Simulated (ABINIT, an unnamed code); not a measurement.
# AlAs (F-43m): G0W0 with ABINIT, start to end, part 3 of 3

Aim: the G0W0 gap of AlAs (F-43m) on LDA, step by step.

ABINIT 10.8.3.22 (patched build); LDA and many-body steps on it, plane waves. Known limits of the many-body steps: not at the basis limit; exchange with frozen shells missing; no spin-orbit coupling; coarse k mesh.

So far. Step 4 (Empty states on the mesh, 4×4×4 mesh, 90 bands): On this mesh the gap is 1.351 eV. Step 5 (Screening, 4×4×4 mesh, 82 bands, screening to 176.9 eV): Local fields lower ε∞ by 11 %. On a Γ-centred mesh this coarse the value itself is usually too large, while a short band sum pulls it down.

### 6. Self-energy, 4×4×4 mesh, 82 bands, screening to 176.9 eV

The self-energy is evaluated for the states that the input lists, and the levels follow from it, in one-shot runs by the linearised quasiparticle equation.

This step: G0W0 on LDA, plane waves, norm-conserving pseudopotentials.

run.abi reads:

```
acell 3*1.0 Angstrom
rprim 
  -0.000000000000 2.830400000000 2.830400000000
  2.830400000000 0.000000000000 2.830400000000
  2.830400000000 2.830400000000 0.000000000000
ntypat 2
znucl 13 33
natom 2
typat 1 2
xred 
  0.000000000000 0.000000000000 0.000000000000
  0.250000000000 0.250000000000 0.250000000000
pp_dirpath "pseudos"
pseudos "Al.upf, As.upf"
ecut 34
ngkpt 4 4 4
nshiftk 1
shiftk 0 0 0
kptopt 1
chksymbreak 0
istwfk *1
occopt 1
irdwfk 1
optdriver 4
nband 82
gwcalctyp 0
ecutsigx 34
symsigma 1
nkptgw 2
kptgw 
  0.0000000000 0.0000000000 0.0000000000
  0.5000000000 0.5000000000 0.0000000000
bdgw 
  7 13
  8 11
ecuteps 6.5
irdscr 1
ppmodel 1
indata_prefix "in"
outdata_prefix "out"
tmpdata_prefix "tmp"
```

Launch:

```console
abinit run.abi > log
```

Numbers of over 12 decimals in the logs are rounded to 6 here.

What it wrote:

```text
.Version 10.8.3.22 of ABINIT. v10.8.2 released Aug 2026.

 Symmetries : space group F-4 3 m (#216); Bravais cF (face-center cubic)
[... echo of the input left out ...]
== DATASET  1 ==================================================================
-   mpi_nproc: 1, omp_nthreads: -1 (-1 if OMP is not activated)

--- !DatasetInfo
iteration_state: {dtset: 1, }
dimensions: {natom: 2, nkpt: 8, mband: 82, nsppol: 1, nspinor: 1, nspden: 1, mpw: 2914, }
cutoff_energies: {ecut:  34.0, pawecutdg:  -1.0, }
electrons: {nelect:   1.80000000E+01, charge:   0.00000000E+00, occopt:   1.00000000E+00, tsmear:   1.00000000E-02, }

 SIGMA: Calculation of the GW corrections

 Based on a program developped by R.W. Godby, V. Olevano, G. Onida, and L. Reining.
 Incorporated in ABINIT by V. Olevano, G.-M. Rignanese, and M. Torrent.
.Using double precision arithmetic ; gwpc =  8

[... cell and pseudopotentials left out ...]
--------------------------------------------------------------------------------

 ==== K-mesh for the wavefunctions ====
 Number of points in the irreducible wedge :     8
[... list of points left out ...]
 Together with 24 symmetry operations and time-reversal symmetry
 yields    64 points in the full Brillouin Zone.

 ==== Q-mesh for screening function ====
 Number of points in the irreducible wedge :     8
[... list of points left out ...]
 Together with 24 symmetry operations and time-reversal symmetry
 yields    64 points in the full Brillouin Zone.

 vcoul_init : cutoff-mode = AUXILIARY_FUNCTION
 q-points for optical limit:   1
     1)      0.000010    0.000020    0.000030
 setmesh: FFT mesh size selected  =    40x   40x   40
          total number of points  =        64000

 Number of electrons calculated from density =   18.0000; Expected =   18.0000
 average of density, n =  0.058817
 r_s =    1.5952
 omega_plasma =   23.3941 [eV]

 === KS Band Gaps ===
  >>>> For spin  1
   Minimum direct gap =   1.8347 [eV], located at k-point      :   0.0000  0.0000  0.0000
   Fundamental gap    =   1.3509 [eV], Top of valence bands at :   0.0000  0.0000  0.0000
                                       Bottom of conduction at :   0.5000  0.5000  0.0000
 SIGMA fundamental parameters:
 PLASMON POLE MODEL  1
 number of plane-waves for SigmaX                 2891
 number of plane-waves for SigmaC and W            259
 number of plane-waves for wavefunctions          2891
 number of bands                                    82
 number of independent spin polarizations            1
 number of spinorial components                      1
 number of k-points in IBZ                           8
 number of q-points in IBZ                           8
 number of symmetry operations                      24
 number of k-points in BZ                           64
 number of q-points in BZ                           64
 number of frequencies for dSigma/dE                 9
 frequency step for dSigma/dE [eV]                0.25
 number of omega for Sigma on real axis              0
 max omega for Sigma on real axis  [eV]           0.00
 zcut for avoiding poles [eV]                     0.10

 EPSILON^-1 parameters (SCR file):
 dimension of the eps^-1 matrix on file            259
 dimension of the eps^-1 matrix used               259
 number of plane-waves for wavefunctions          2891
 number of bands                                    82
 number of q-points in IBZ                           8
 number of frequencies                               2
 number of real frequencies                          1
 number of imag frequencies                          1

 matrix elements of self-energy operator (all in [eV])

 Perturbative Calculation

--- !SelfEnergy_ee
iteration_state: {dtset: 1, }
kpoint     : [   0.000,    0.000,    0.000, ]
spin       : 1
KS_gap     :    1.835
QP_gap     :    2.904
Delta_QP_KS:    1.069
data: !SigmaeeData |
     Band     E0 <VxcDFT>   SigX SigC(E0)      Z dSigC/dE  Sig(E)    E-E0       E
        7   3.709 -12.770 -15.317   1.568   0.781  -0.280 -13.535  -0.765   2.944
        8   3.709 -12.770 -15.317   1.568   0.781  -0.280 -13.535  -0.765   2.944
        9   3.709 -12.770 -15.317   1.568   0.781  -0.280 -13.535  -0.765   2.944
       10   5.544 -11.842  -7.656  -3.801   0.790  -0.266 -11.537   0.305   5.848
       11   7.973  -9.499  -4.835  -4.310   0.783  -0.277  -9.222   0.277   8.249
       12   7.973  -9.499  -4.835  -4.310   0.783  -0.277  -9.222   0.277   8.249
       13   7.973  -9.499  -4.835  -4.310   0.783  -0.277  -9.222   0.277   8.249

--- !SelfEnergy_ee
iteration_state: {dtset: 1, }
kpoint     : [   0.500,    0.500,    0.000, ]
spin       : 1
KS_gap     :    3.523
QP_gap     :    4.554
Delta_QP_KS:    1.030
data: !SigmaeeData |
     Band     E0 <VxcDFT>   SigX SigC(E0)      Z dSigC/dE  Sig(E)    E-E0       E
        8   1.536 -11.442 -14.619   2.090   0.769  -0.301 -12.278  -0.836   0.701
        9   1.536 -11.442 -14.619   2.090   0.769  -0.301 -12.278  -0.836   0.701
       10   5.060  -8.534  -4.576  -3.714   0.800  -0.250  -8.339   0.195   5.255
       11   5.922  -9.156  -5.076  -3.730   0.797  -0.255  -8.877   0.279   6.201

== END DATASET(S) ==============================================================
================================================================================

 -outvars: echo values of variables after computation  --------
           etotal      0.0000000000E+00
            nband          82
             nkpt           8
          spgroup         216
 [... the other variables as echoed above ...]

 Calculation completed.
```

This step gave:

```yaml
g0w0_gap_on_the_points_computed: 2.311 eV
starting_gap_on_the_mesh: 1.351 eV
k_of_the_valence_top: 0, 0, 0
k_of_the_conduction_bottom: 0.5, 0.5, 0
z_at_the_valence_top: 0.781
z_at_the_conduction_bottom: 0.8
least_direct_g0w0_gap_on_the_computed_points: 2.904 eV
```

The gap on the mesh goes from 1.35 eV to 2.31 eV, a correction of +0.96 eV.

Limits: finite bands, cutoff and mesh; exchange with frozen shells missing; no spin-orbit coupling; coarse k mesh. v1 is the top filled band, c1 the lowest empty one. Levels before and after the correction, in eV, zero at the valence-band top of each column:

|  | conduction bottom | valence top |
| --- | --- | --- |
| Kohn-Sham | 1.35 | 0.00 |
| G0W0 | 2.31 | 0.00 |

|  | level | energy (eV) |
| --- | --- | --- |
| Kohn-Sham | Γ v3-v1 | 0.000 |
| Kohn-Sham | Γ c1 | 1.835 |
| Kohn-Sham | Γ c2-c4 | 4.264 |
| Kohn-Sham | (0.5 0.5 0) v2-v1 | -2.173 |
| Kohn-Sham | (0.5 0.5 0) c1 | 1.351 |
| Kohn-Sham | (0.5 0.5 0) c2 | 2.213 |
| G0W0 | Γ v3-v1 | 0.000 |
| G0W0 | Γ c1 | 2.904 |
| G0W0 | Γ c2-c4 | 5.305 |
| G0W0 | (0.5 0.5 0) v2-v1 | -2.243 |
| G0W0 | (0.5 0.5 0) c1 | 2.311 |
| G0W0 | (0.5 0.5 0) c2 | 3.257 |

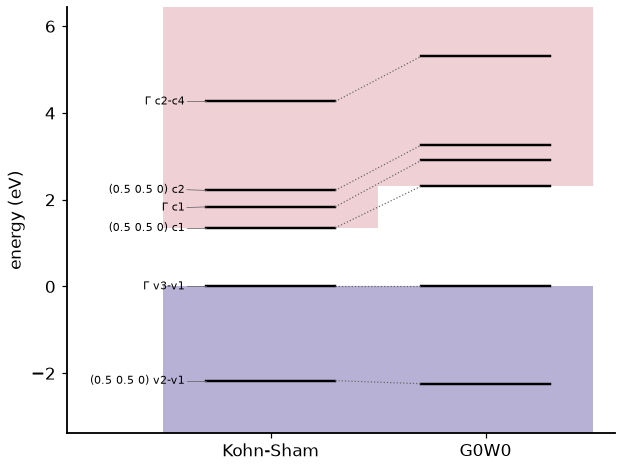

Levels before and after the correction. Shaded: valence and conduction bands.

### 8. Summary of results

```
LDA gap              : 1.35 eV, indirect
G0W0 gap on the mesh : 2.31 eV
GW settings          : 4×4×4 mesh, 82 bands, screening to 176.9 eV, Godby-Needs plasmon pole
known limits         : not at the basis limit; exchange with frozen shells missing; no spin-orbit coupling; coarse k mesh
```

G0W0 moves the gap on the mesh from 1.35 eV to 2.31 eV (+0.96 eV), with Z of 0.78 and 0.80 at the edges. Local fields lower the RPA ε∞ on this mesh from 17.55 to 15.67; a Γ-centred mesh this coarse tends to raise both, most where the direct gap is narrow, while a short band sum lowers them. Only 2 of the mesh's irreducible points were corrected, so a valley elsewhere could overtake. The dearest step here is «empty states on the mesh». Against experiment, by G0W0@LDA: the direct gap of 2.90 eV lies −0.11 eV from the measured 3.018 eV (direct, 300 K, quoted 2023). An exciton line or allowed optical edge lies below the quasiparticle gap by the binding energy; a forbidden edge can push the onset above it. The calculation has static nuclei and no excitons; a measured gap holds zero-point and thermal motion, which mostly lowers it. Bands and cutoff are finite, so the gap is not at the basis limit. The miss can reach some tenths of an eV and take either sign; the mesh is an error of its own. In the G0W0 run levels were corrected at 2 k points alone, so a gap called «on the mesh» is the least over those, and an edge elsewhere would be missed. The 4×4×4 mesh is coarse for this cell, which bears on the long-range parts of exchange and screening. The norm-conserving file of at least one element keeps a d shell over frozen s and p shells of the same row. Exchange with those shells is missing from the self-energy, an error of 0.3 to 0.9 eV in cases checked, whose sign depends on which edge lies on those atoms. The many-body steps are scalar-relativistic: spin-orbit coupling is not in them.

[Paths, hosts, dates, memory and timing lines, banners, echoed tables and standing remarks are left out of the program output.]

[Logs are printed without paths, hosts, clocks, repeated set-up lines and the standing remarks that a program may print on its own settings, such as how far it seeks lower states.]

[Runs of the session that timed out or met a known fault of the program may be left out.]

[Hosts, paths, dates, database ids (printed as entryN), source tags and the programs' standing remarks are cut or masked in the printed files.]

[G0W0 gaps are taken among the corrected bands and points alone; a level outside them can change the order at an edge.]

[Where the unnamed code stands beside ABINIT at settings called matched, ABINIT's density can come from a denser mesh and the files from another edition; pairs whose starting gaps differed by over 0.03 eV were left out, so agreement reads better than it is.]
